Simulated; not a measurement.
**Preparing Al2O3 (R-3c) as a host crystal**

Aim: the runs on the perfect crystal Al2O3 (R-3c) that a defect calculation needs first.

Main program and level: unnamed code; plane-wave PAW DFT, LDA; relaxation of the host's cell and atoms, in the first sound run; inputs show where later runs differ.

**1. The structure**

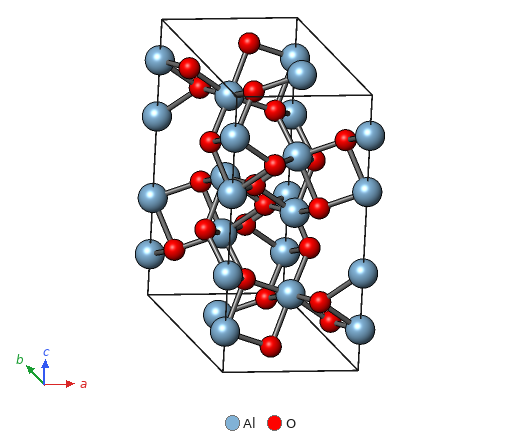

Start, viewed from a free direction; aluminium light blue, oxygen red. This picture shows the conventional cell, with its axes. Some periodic images of atoms are drawn too.

**2. Host cell relaxation**

Cell and atoms are relaxed together, until forces and stress fall under their thresholds.

Input file cell/input.yaml:

```yaml
crystal:
  lattice:
    - [2.4025136, 1.3870919, 4.3720844]
    - [-2.4025136, 1.3870919, 4.3720844]
    - [0.0, -2.7741838, 4.3720844]
  atoms:
    - { symbol: Al, position: [0.647904, 0.647904, 0.647904] }
    - { symbol: Al, position: [0.852096, 0.852096, 0.852096] }
    - { symbol: Al, position: [0.147904, 0.147904, 0.147904] }
    - { symbol: Al, position: [0.352096, 0.352096, 0.352096] }
    - { symbol: O, position: [0.4438545, 0.0561455, 0.75] }
    - { symbol: O, position: [0.9438545, 0.25, 0.5561455] }
    - { symbol: O, position: [0.0561455, 0.75, 0.4438545] }
    - { symbol: O, position: [0.75, 0.4438545, 0.0561455] }
    - { symbol: O, position: [0.25, 0.5561455, 0.9438545] }
    - { symbol: O, position: [0.5561455, 0.9438545, 0.25] }
basis:
  ecutwfc: 420
  xc_grid: 2
hamiltonian:
  xc: lda
kpoints:
  mp_grid: { grid: [7, 7, 7] }
scf:
  occupations: { method: fixed }
  max_iter: 100
relax:
  f_tol: 0.005
  max_steps: 60
  cell: {}
output:
  forces: true
  stress: true
checkpoint:
  write: "../cell.run"
  compress: false
  write_wavefunctions: false
  write_every: 100000
```

Run with:

```console
$ dft run input.yaml --threads 4 --pin off --max-ram 7536MiB --backend cpu --events-out ev --progress --plain --runs-dir out
```

Numbers of over 12 decimals in the logs are rounded to 6 here.

Log:

```text
[... repeated set-up lines and file paths are left out, and long positions are rounded to six places ...]
Engine: dft, x86_64-unknown-linux-gnu
Pseudopotentials: kind: paw
Pseudopotential: Al, paw, valence charge 3, recommended cutoff 420 eV (normal), Al.paw
Pseudopotential: O, paw, valence charge 6, recommended cutoff 420 eV (normal), O.paw
Functional definition: SPW92
  exchange = slater_x
  correlation = pw_c
Crystal: 10 atoms, lattice volume = 87.420 Å³
Basis set: ecut = 420 eV, 1707 PW (Γ), exchange–correlation on 72×72×72 points (8 copies of the dense FFT grid, shifted against one another)
Bands: 34, of which v1, the nominal top of the filled ones, is band 24 counted from 1 (23 counted from 0)
Symmetry: 12 space group operations
Space group: R-3c (ITA 167), of the structure as read, at distance tolerance 4.4e-5 Å
k-points: 44 of 343
Non-local potential: Al, projectors of the file, l = 0: 2, l = 1: 2, l = 2: 1
Non-local potential: O, projectors of the file, l = 0: 2, l = 1: 2, l = 2: 1
PAW form: soft (Blöchl's): semilocal exchange-correlation on the pseudo side does not see the compensation charge
PAW frozen core: Al, regenerated for the run's functional, and the local potential with it (the file was generated under x = pbe(κ = 0.804, μ = 0.219515), c = pbe(β = 0.066725))
PAW frozen core: O, regenerated for the run's functional, and the local potential with it (the file was generated under x = pbe(κ = 0.804, μ = 0.219515), c = pbe(β = 0.066725))
PAW one-centre angular grid: Al, 110 points (default); XC on 64 Gauss nodes
PAW one-centre angular grid: O, 110 points (default); XC on 64 Gauss nodes
Initial density: superposition of atomic densities (neutral atoms: chi_scale 0, normalization atom), corrected by the library's trained network
Initial wavefunctions: pseudopotential atomic-orbital guess
Functional: x = slater, c = lda
SCF iter   1: F=—  HF=-5399.768232 eV  |F-HF|=—  |Δ(HF+E_count)|=         —  Δρ=1.71e-2  dr2=2.23e-1  ethr=1.77e-3  ⟨swp⟩=5.2  Hψ=5975  notcnv=0  defer=325
preconditioner: auto → Resta (q_TF=auto, 2.469 Å⁻¹)  ε∞=3.7  [insulator: Δε(μ)=5.677 eV  Ē_g=16.897 eV  n_scr=20 (ndim 8)  ℏωp=27.5 eV  f_vac=0.000  ε∞_Penn≈3.7]
SCF iter   2: F=—  HF=-5399.701780 eV  |F-HF|=—  |Δ(HF+E_count)|=   6.65e-2  Δρ=3.98e-3  dr2=5.32e-3  ethr=4.64e-4  ⟨swp⟩=2.7  Hψ=2790  notcnv=0  defer=350
SCF iter   3: F=—  HF=-5399.700204 eV  |F-HF|=—  |Δ(HF+E_count)|=   1.58e-3  Δρ=1.93e-3  dr2=1.73e-3  ethr=1.11e-5  ⟨swp⟩=2.1  Hψ=1594  notcnv=0  defer=308
automatic band count: iteration 3 solves 33 bands in place of 34: the levels show a gap, and the empty bands left out lie too high to hold charge; the band table lists the bands solved (type scf.n_extra_bands for more)
SCF iter   4: F=—  HF=-5399.699547 eV  |F-HF|=—  |Δ(HF+E_count)|=   6.57e-4  Δρ=1.31e-4  dr2=9.43e-6  ethr=3.59e-6  ⟨swp⟩=3.0  Hψ=2215  notcnv=0  defer=308
SCF iter   5: F=—  HF=-5399.699546 eV  |F-HF|=—  |Δ(HF+E_count)|=   7.16e-7  Δρ=1.72e-5  dr2=1.82e-7  ethr=1.96e-8  ⟨swp⟩=1.8  Hψ=1916  notcnv=0  defer=204
SCF iter   6: F=-5399.699546 eV  HF=-5399.699546 eV  |F-HF|=8.52e-10  |Δ(HF+E_count)|=   9.24e-9  Δρ=2.60e-6  dr2=5.94e-9  ethr=2.08e-10  ⟨swp⟩=4.0  Hψ=4525  notcnv=0
SCF 1 converged in 6 iterations: F = -5399.699546 eV  dr2 = 5.94e-9
  greatest PAW one-centre occupation: 0.853 electrons in one spin orbital (limit 2), on the O atom at site 9 (counted from 0), in its partial waves of l = 0
relax step   1: F+E_penalty+E_count = -5399.69954603 eV  Δ(F+E_penalty+E_count) = +0.000e0 eV  max|allowed force component| = 8.280e-2 eV/Å  Δτ_max = 0.0000 Å  P = -11.511 GPa  Ω = 87.420 Å³  (6 SCF iters, dr2 threshold 1.00e-7 eV, accepted)
[... the SCF cycles and remarks between the steps are left out from here to the last step ...]
relax step   2: F+E_penalty+E_count = -5399.81898937 eV  Δ(F+E_penalty+E_count) = -1.194e-1 eV  max|allowed force component| = 5.364e-2 eV/Å  Δτ_max = 0.0039 Å  P = -6.431 GPa  Ω = 85.535 Å³  energy of the carried Pulay correction = +1.372e-2 eV  (5 SCF iters, dr2 threshold 1.00e-6 eV, accepted)
relax step   3: F+E_penalty+E_count = -5399.87980903 eV  Δ(F+E_penalty+E_count) = -6.082e-2 eV  max|allowed force component| = 6.103e-2 eV/Å  Δτ_max = 0.0014 Å  P = +0.374 GPa  Ω = 83.284 Å³  energy of the carried Pulay correction = +3.050e-2 eV  (5 SCF iters, dr2 threshold 1.00e-6 eV, accepted)
relax step   4: F+E_penalty+E_count = -5399.87945490 eV  Δ(F+E_penalty+E_count) = +3.541e-4 eV  max|allowed force component| = 3.222e-2 eV/Å  Δτ_max = 0.0015 Å  P = -0.003 GPa  Ω = 83.393 Å³  energy of the carried Pulay correction = +2.968e-2 eV  (4 SCF iters, dr2 threshold 7.06e-7 eV, accepted)
relax step   5: F+E_penalty+E_count = -5399.87951229 eV  Δ(F+E_penalty+E_count) = -5.738e-5 eV  max|allowed force component| = 1.475e-2 eV/Å  Δτ_max = 0.0026 Å  P = -0.007 GPa  Ω = 83.397 Å³  energy of the carried Pulay correction = +2.965e-2 eV  (4 SCF iters, dr2 threshold 6.49e-8 eV, accepted)
relax step   6: F+E_penalty+E_count = -5399.87958553 eV  Δ(F+E_penalty+E_count) = -7.324e-5 eV  max|allowed force component| = 7.274e-5 eV/Å  Δτ_max = 0.0006 Å  P = -0.001 GPa  Ω = 83.392 Å³  energy of the carried Pulay correction = +2.968e-2 eV  (4 SCF iters, dr2 threshold 1.36e-8 eV, accepted)
relax step   7: F+E_penalty+E_count = -5399.85667206 eV  Δ(F+E_penalty+E_count) = +2.291e-2 eV  max|allowed force component| = 7.726e-4 eV/Å  Δτ_max = 0.0000 Å  P = -0.502 GPa  Ω = 83.392 Å³  stress off target by 5.05e-1 GPa  SCF on the basis re-selected at this cell (its energy is not comparable with the rows above)  (5 SCF iters)
relax step   8: F+E_penalty+E_count = -5399.85809526 eV  Δ(F+E_penalty+E_count) = -1.423e-3 eV  max|allowed force component| = 2.529e-4 eV/Å  Δτ_max = 0.0001 Å  P = -0.004 GPa  Ω = 83.235 Å³  energy of the carried Pulay correction = +1.174e-3 eV  (4 SCF iters, dr2 threshold 6.37e-7 eV, accepted)
iter 1 solved again at ethr=1.60e-8 eV; its pass at ethr=3.10e-3 eV (dr2=7.68e-6 eV) is discarded
SCF iter   1: F=—  HF=-5399.856797 eV  |F-HF|=—  |Δ(HF+E_count)|=         —  Δρ=2.70e-5  dr2=1.22e-7  ethr=1.60e-8  ⟨swp⟩=3.1  Hψ=9995  notcnv=0  defer=347
SCF iter   2: F=—  HF=-5399.856797 eV  |F-HF|=—  |Δ(HF+E_count)|=   2.07e-7  Δρ=1.24e-5  dr2=3.53e-8  ethr=2.54e-10  ⟨swp⟩=2.0  Hψ=2142  notcnv=0  defer=334
SCF iter   3: F=—  HF=-5399.856797 eV  |F-HF|=—  |Δ(HF+E_count)|=  4.82e-11  Δρ=3.99e-6  dr2=5.02e-9  ethr=7.36e-11  ⟨swp⟩=2.0  Hψ=2180  notcnv=0  defer=334
SCF iter   4: F=—  HF=-5399.856797 eV  |F-HF|=—  |Δ(HF+E_count)|=  2.56e-10  Δρ=5.87e-7  dr2=3.12e-10  ethr=1.05e-11  ⟨swp⟩=2.0  Hψ=2377  notcnv=0  defer=334
SCF iter   5: F=-5399.856797 eV  HF=-5399.856797 eV  |F-HF|=1.82e-12  |Δ(HF+E_count)|=  1.64e-11  Δρ=7.84e-8  dr2=3.27e-12  ethr=1.00e-12  ⟨swp⟩=4.0  Hψ=4660  notcnv=0
SCF 9 converged in 5 iterations: F = -5399.856797 eV  dr2 = 3.27e-12
relax step   9: F+E_penalty+E_count = -5399.85679727 eV  Δ(F+E_penalty+E_count) = +1.298e-3 eV  max|allowed force component| = 1.698e-4 eV/Å  Δτ_max = 0.0000 Å  P = -0.018 GPa  Ω = 83.235 Å³  stress off target by 1.92e-2 GPa  SCF on the basis re-selected at this cell (its energy is not comparable with the rows above)  (5 SCF iters)
basis re-selected at this cell: Δ(F+E_penalty+E_count) = +1.298e-3 eV, ΔP = -0.015 GPa vs the last step (what re-selecting the basis moved, of the pressure what is left beyond the Pulay correction that the steps carried, after the strain that the cell walked [...]
SCF converged after 5 iterations
Free energy (F): -5399.856797 eV
Harris-Foulkes:  -5399.856797 eV  (|F-HF|=1.82e-12)
Internal energy: -5399.856797 eV  (E = F + TS)
E sigma→0 (E₀):  -5399.856797 eV
Fermi energy:    7.667674 eV
--- Per-component energies (eV) ---
  E_band       = 62.476314
  E_kinetic    = 1180.602563
  E_local      = -1959.336706  (includes V_loc(G=0)·N_el)
  E_nonlocal   = 339.403666
  E_hartree    = 718.911041
  E_xc         = -605.220524
  E_vxc        = -693.434006  (∫ρ·V_xc dr)
  E_paw        = -2661.152349  (= ΣΔE_a)
  E_vpaw       = -242.596735  (= ΣTr[D̂ρ^β])
  E_aug_tail   = 0.015531  (compensation charges beyond the density's cutoff)
  E_ewald      = -2413.884414
  E_core_change = 0.804395  (= ΣΔE_core)
  E_smearing   = -0.000000  (= −TS)
  E_closure    = 0.000000  (closes the sum)
  Σ components = -5399.856797   (vs F -5399.856797, Δ=0.00e0)
--- Forces (eV/Å), atoms counted from 1 ---
  atom   1  Al     0.00000000    -0.00000000     0.00014427
  atom   2  Al     0.00000000     0.00000000    -0.00014427
  atom   3  Al    -0.00000000    -0.00000000     0.00014427
  atom   4  Al    -0.00000000    -0.00000000    -0.00014427
  atom   5  O     -0.00016979    -0.00000000    -0.00000000
  atom   6  O     -0.00008490    -0.00014705     0.00000000
  atom   7  O      0.00008490     0.00014705    -0.00000000
  atom   8  O      0.00008490    -0.00014705     0.00000000
  atom   9  O     -0.00008490     0.00014705    -0.00000000
  atom  10  O      0.00016979     0.00000000     0.00000000
  max |Σ_I F_I| component: 6.94e-18 eV/Å
--- Stress (GPa, compression-positive) ---
       -0.018082       0.000000      -0.000000
        0.000000      -0.018082       0.000000
       -0.000000       0.000000      -0.019223
  P = ⅓ Tr σ = -0.0185 GPa (-0.185 kbar)
--- Relaxed structure (7 steps of the walk, 7 accepted, 2 SCFs on fresh bases) ---
  F+E_penalty+E_count = -5399.85679727 eV   max|allowed force component| = 1.698e-4 eV/Å   (the final SCF, on the basis selected at the relaxed cell)
  cell:  # Å, volume = 83.2351 Å³
    - [2.364621, 1.365214, 4.297271]
    - [-2.364621, 1.365214, 4.297271]
    - [0, -2.730429, 4.297271]
  atoms:
    - { symbol: Al, position: [0.647975, 0.647975, 0.647975] }
    - { symbol: Al, position: [0.852025, 0.852025, 0.852025] }
    - { symbol: Al, position: [0.147975, 0.147975, 0.147975] }
    - { symbol: Al, position: [0.352025, 0.352025, 0.352025] }
    - { symbol: O, position: [0.444141, 0.055859, 0.750000] }
    - { symbol: O, position: [0.944141, 0.250000, 0.555859] }
    - { symbol: O, position: [0.055859, 0.750000, 0.444141] }
    - { symbol: O, position: [0.75, 0.444141, 0.055859] }
    - { symbol: O, position: [0.250000, 0.555859, 0.944141] }
    - { symbol: O, position: [0.555859, 0.944141, 0.250000] }
```

Run time: 3.8 s. Hardware: 4 threads of AMD EPYC 9R45, shared host; peak memory 0.51 GiB.

Step by step:

```tsv
step	energy less that of the first step (eV)	largest force component (eV/Å)	pressure (GPa)	volume (Å³)
1	0.0000	0.0828	-11.51	87.42
2	-0.1194	0.0536	-6.43	85.54
3	-0.1803	0.0610	0.37	83.28
4	-0.1799	0.0322	0.00	83.39
5	-0.1800	0.0147	-0.01	83.40
6	-0.1800	0.0001	0.00	83.39
7	-0.1571	0.0008	-0.50	83.39
8	-0.1585	0.0003	0.00	83.24
9*	-0.1573	0.0002	-0.02	83.24
```

Relaxation steps marked * repeat the geometry before them on a plane-wave basis chosen anew for their cell, so energy and pressure can jump there. The log counts 2 steps on a newly chosen plane-wave basis, not all of them marked here; energy and pressure can jump at such steps.

The run keeps the 12 symmetry operations that it works with, so distortions that break them were not tested.

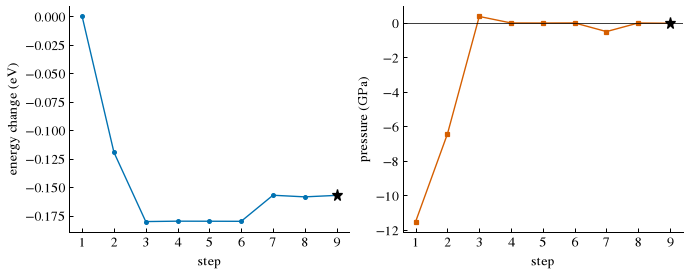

Energy and pressure along the relaxation. Stars mark steps on a basis chosen anew.

```tsv
conventional cell, symmetrised	before	after	change
a (Å)	4.805	4.729	-1.6 %
b (Å)	4.805	4.729	-1.6 %
c (Å)	13.116	12.892	-1.7 %
volume (Å³/atom)	8.74	8.32	-4.8 %
```

This step gave:

| Item | Value |
| --- | --- |
| pressure | -0.01846 GPa |

The relaxation ends with a largest force component of 1.7e-4 eV/Å and a pressure of -0.02 GPa.

**3. Primitive cell on a dense mesh**

A dense mesh gives the host's converged energy, against which the supercell's sampling is tested.

This step: plane-wave PAW DFT, LDA; single point of the host's primitive cell on a dense mesh.

Input file dense/input.yaml:

```yaml
crystal:
  lattice:
    - [2.3646208552, 1.3652144873, 4.2972705852]
    - [-2.3646208552, 1.3652144873, 4.2972705852]
    - [0.0, -2.7304289746, 4.2972705852]
  atoms:
    - { symbol: Al, position: [0.6479746041, 0.6479746041, 0.6479746041] }
    - { symbol: Al, position: [0.8520253959, 0.8520253959, 0.8520253959] }
    - { symbol: Al, position: [0.1479746041, 0.1479746041, 0.1479746041] }
    - { symbol: Al, position: [0.3520253959, 0.3520253959, 0.3520253959] }
    - { symbol: O, position: [0.4441413568, 0.0558586432, 0.75] }
    - { symbol: O, position: [0.9441413568, 0.25, 0.5558586432] }
    - { symbol: O, position: [0.0558586432, 0.75, 0.4441413568] }
    - { symbol: O, position: [0.75, 0.4441413568, 0.0558586432] }
    - { symbol: O, position: [0.25, 0.5558586432, 0.9441413568] }
    - { symbol: O, position: [0.5558586432, 0.9441413568, 0.25] }
basis:
  ecutwfc: 420
  xc_grid: 2
hamiltonian:
  xc: lda
kpoints:
  mp_grid: { grid: [7, 7, 7] }
scf:
  occupations: { method: fermi_dirac, width: 0.01 }
  max_iter: 80
```

Log:

```text
[...]
Crystal: 10 atoms, lattice volume = 83.235 Å³
Basis set: ecut = 420 eV, 1593 PW (Γ), exchange–correlation on 72×72×72 points (8 copies of the dense FFT grid, shifted against one another)
Bands: 34, of which v1, the nominal top of the filled ones, is band 24 counted from 1 (23 counted from 0)
Symmetry: 12 space group operations
[...]
k-points: 44 of 343
[...]
SCF iter   1: F=—  HF=-5399.924281 eV  |F-HF|=—  |Δ(HF+E_count)|=         —  Δρ=1.74e-2  dr2=2.14e-1  ethr=1.77e-3  ⟨swp⟩=7.6  Hψ=8095  notcnv=0  defer=2
[...]
SCF iter   6: F=-5399.856797 eV  HF=-5399.856797 eV  |F-HF|=9.33e-10  |Δ(HF+E_count)|=   1.51e-9  Δρ=2.31e-6  dr2=4.87e-9  ethr=2.08e-10  ⟨swp⟩=2.0  Hψ=2684  notcnv=0
SCF 1 converged in 6 iterations: F = -5399.856797 eV  dr2 = 4.87e-9
[...]
SCF converged after 6 iterations
Free energy (F): -5399.856797 eV
[...]
Internal energy: -5399.856797 eV  (E = F + TS)
E sigma→0 (E₀):  -5399.856797 eV
Fermi energy:    10.884437 eV
[...]
```

Elapsed: 0.47 s, on 4 threads; peak memory 0.47 GiB.

(Part 1 of 3 ends here.)

[Logs are printed without paths, hosts, clocks, repeated set-up lines and the standing remarks that a program may print on its own settings, such as how far it seeks lower states.]

[Hosts, paths, dates, database ids (printed as entryN), source tags and the programs' standing remarks are cut or masked in the printed files.]

[Runs of the host that timed out are not shown.]

[For some hosts the program warned that the k-mesh of the response run may be too coarse for force constants and the static dielectric constant; such warnings are not always shown.]
